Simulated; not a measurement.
# Exchange couplings of CrO₂

CrO₂ (space group P4₂/mnm, No. 136), a = 4.421 Å and c = 2.917 Å. The couplings belong to the ferromagnetic state, computed with PBE+U (a plane-wave cutoff of 420 eV and 8 × 8 × 10 k-points), with U = 3.5 eV on Cr d; the moments are 1.98 μB on Cr, counted near the atoms alone. They come from small turns of the moments, whose directions were held while everything else could respond. Energies follow E = −Σ J(ij) e(i)·e(j) over all i ≠ j (each pair enters twice) with unit vectors e; J > 0 favours parallel moments.

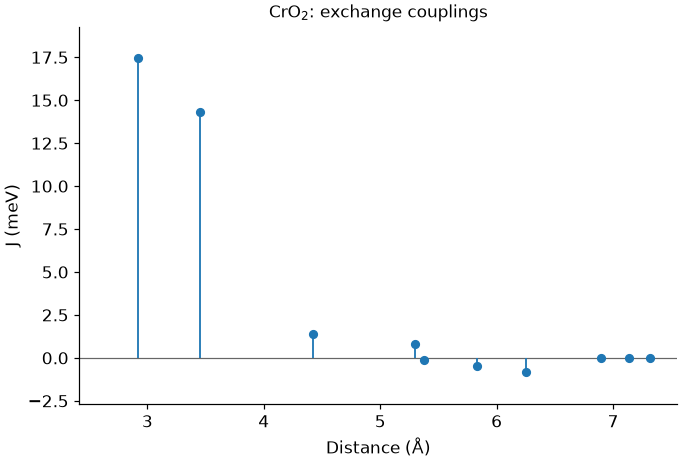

The strongest coupling, 17.4 meV, joins Cr–Cr pairs 2.92 Å apart (2 neighbours) and favours parallel moments. The next strongest, 14.3 meV at 3.45 Å, also favours parallel moments. No pair farther apart than 3.45 Å has more than a tenth of the largest coupling (pairs were taken out to 10.8 Å). As a check, the couplings were set against total energies of other collinear orders: the costliest of the five lies 271.5 meV a magnetic atom above this state in self-consistent runs, and 226.5 meV by the couplings. The measured Curie temperature is about 393 K (arXiv:cond-mat/0701671).

The larger couplings, nearest first:

| pair | distance (Å) | neighbours | J (meV) |
| --- | --- | --- | --- |
| Cr–Cr | 2.92 | 2 | 17.4 |
| Cr–Cr | 3.45 | 8 | 14.3 |
| Cr–Cr | 4.42 | 4 | 1.41 |
| Cr–Cr | 5.30 | 8 | 0.83 |
| Cr–Cr | 6.25 | 4 | −0.84 to −0.57 |

Run times and hardware (PBE+U, spin-polarised, CrO2, cutoff 420 eV), all on 4 threads of Arm Neoverse V2, shared host:

| run | atoms | k-mesh | wall time |
| --- | --- | --- | --- |
| SCF | 6 | 8×8×10 | 11 s |
| SCF | 12 | 8×4×10 | 32 s |
| SCF | 12 | 8×8×5 | 15 s |
| SCF | 12 | 7×7×14 | 26 s |
| SCF | 12 | 7×6×10 | 40 s |
| SCF, exchange couplings and bands, from a saved state | 6 | 8×8×10 | 31 min |

Each time is that of one step. Some steps read the files of earlier runs, which need not all be listed here.
